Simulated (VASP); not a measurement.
# LaNi₂As₂ seen along its three axes

LaNi₂As₂, tetragonal, space group I4/mmm (No. 139), a = 4.084 Å and c = 9.779 Å. The picture shows the structure after relaxing cell and atoms with PBEsol+U in VASP.

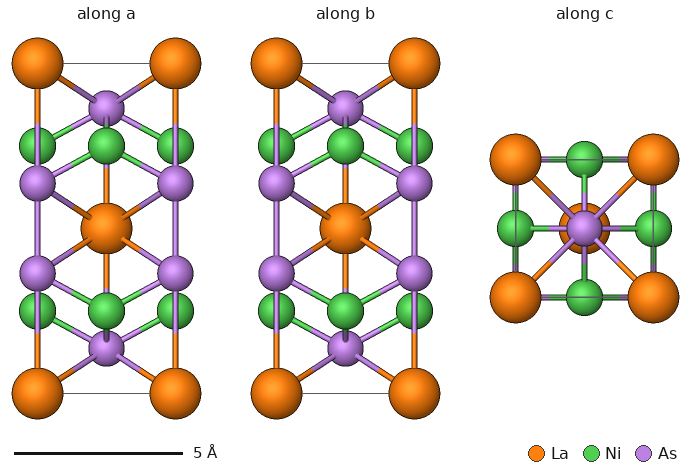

Down c the outline of the cell is a square, 4.08 Å on a side. The other two views show the cell's height c = 9.78 Å.

Atoms that lie behind one another merge in such a view: the 27 balls drawn show at 17 places down a, 17 places down b and 9 places down c.

Cost of the run (VASP, cell relaxation, PBEsol+U, spin-polarised, LaNi2As2, 5 atoms, k-mesh 8×8×8, cutoff 400 eV): 2.9 min of wall time on 8 MPI ranks of Intel Xeon Platinum 8259CL at 2.50GHz (Skylake/Cascade Lake), shared host.
